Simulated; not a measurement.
## Electronic structure of C in real space

Input

```
crystal:
  lattice:
    - [2.4831064202, 0.0, 0.0]
    - [-1.2415532101, 2.1504332402, 0.0]
    - [0.0, 0.0, 4.1359115932]
  atoms:
    - { symbol: C, position: [0.3188353643, 0.6666666667, 0.0628256308] }
    - { symbol: C, position: [0.6811646357, 0.3333333333, 0.5628256308] }
    - { symbol: C, position: [0.3478313024, 0.6666666667, 0.4371743692] }
    - { symbol: C, position: [0.6521686976, 0.3333333333, 0.9371743692] }
basis:
  ecutwfc: 520.0
kpoints:
  mp_grid: { grid: [12, 12, 6] }
hamiltonian:
  xc: lda
  pseudopotentials: { kind: paw, paw: { folder: soft_1 } }
scf:
  occupations: { method: gaussian, width: 0.05 }
output:
  forces: true
  stress: true
  eigenvalues: true
  write_density: true
  write_potential: true
  elf: true
  volumetric_format: npy
```

Command:

```sh
dft run input.yaml --threads 1 --pin off --max-ram 2048MiB --backend cpu --events-out ev --progress --plain --runs-dir out
```

Below, planes, directions and counts refer to the conventional cell (a = 2.48 Å, b = 4.30 Å, c = 4.14 Å, α = 90.00°, β = 90.00°, γ = 90.00°).

Space group C222₁; not relaxed (largest force 0.4 eV/Å); PAW files of the earlier set (soft_1).

All numbers below come from DFT LDA, scalar-relativistic, plane waves, PAW.

Core electrons are frozen (PAW), and the valence fields are smoothed inside the atomic spheres.

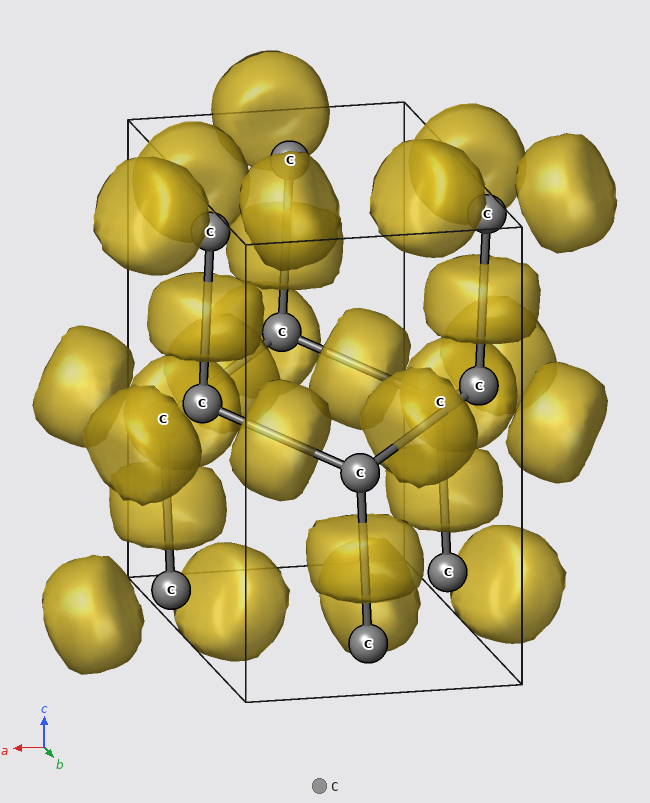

Figure 1. Isosurface of the electron localisation function at 0.7 (yellow), seen at an oblique angle. Core shells and regions of very low density are left out. Sticks mark near contacts.

Question: Where are the electrons localised?

Answer: The ELF exceeds this value in 16 regions between bonded C–C atoms (shared pairs), counted in one cell of 8 atoms. Regions shared between cells count once. Along the contacts the grid gives the following. C–C (1.52 Å): the ELF peaks at about 0.95 between the atoms, as expected for a covalent bond.

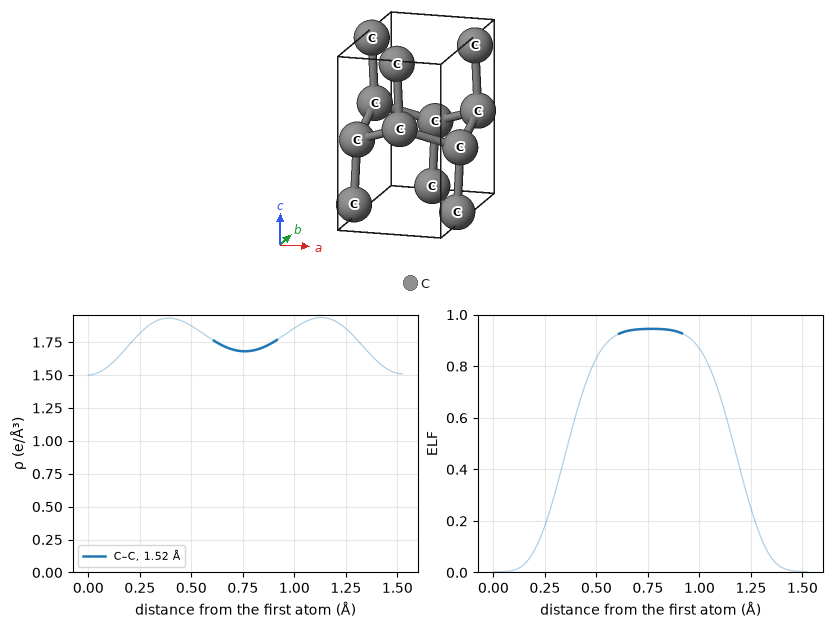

Figure 2. Valence electron density and ELF along straight lines between neighbouring atoms. Thin, pale parts lie inside the atomic spheres. The structure is drawn too.

Question: What can be read from the curves?

Answer: C–C (1.52 Å): ρ is about 1.7 e/Å³ halfway; the ELF peaks at about 0.95 between the atoms: a covalent bond.

Question: Metal or insulator at this level of theory?

Answer: It is gapped, with a Kohn–Sham gap of 3.0 eV on the k-point mesh, an upper bound to the gap of this method.

Time and hardware: the LDA single point behind this (4 atoms in its input) took 9 s (wall time) on one thread of Arm Neoverse V1, with a peak memory of 0.33 GiB. The host was shared with other jobs. The program was a development build.
